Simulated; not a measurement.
# Counting the atoms in a cell of ZnF₂

ZnF₂, tetragonal, space group P4₂/mnm (No. 136); a = 4.760 Å and c = 3.170 Å. This is the relaxed structure, by PBE with D4 dispersion.

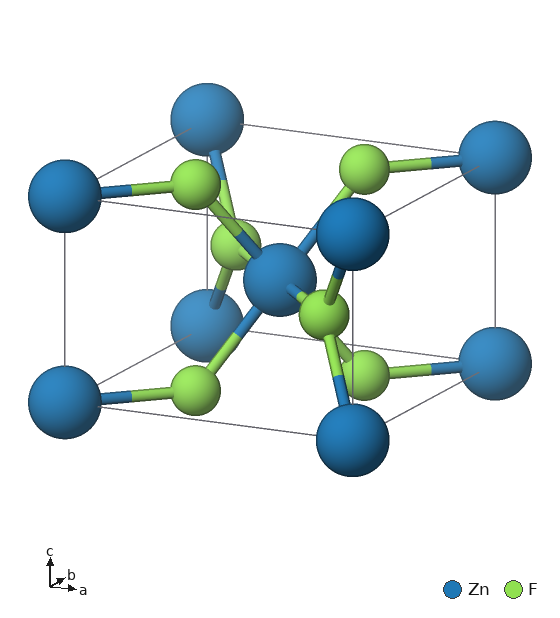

The picture shows more atoms than one cell owns: a corner is shared by eight cells, an edge by four and a face by two. That gives:

```
element        place  drawn  share of each  atoms
     Zn  at a corner      8            1/8      1
     Zn       inside      1              1      1
      F    on a face      4            1/2      2
      F       inside      2              1      2
```

So the cell holds 2 Zn and 4 F, which is two formula units of ZnF₂.

Its volume is 71.81 Å³ and the atoms in it weigh 206.75 u, so the density is 206.75 × 1.6605 / 71.81 = 4.78 g/cm³.

The relaxed cell's volume is 3.6 % larger than the measured one.

Measured cost: 11 s on 4 threads of Arm Neoverse V2, shared host (cell relaxation, PBE-D4, ZnF2, 6 atoms, k-mesh 6×6×9, cutoff 420 eV).
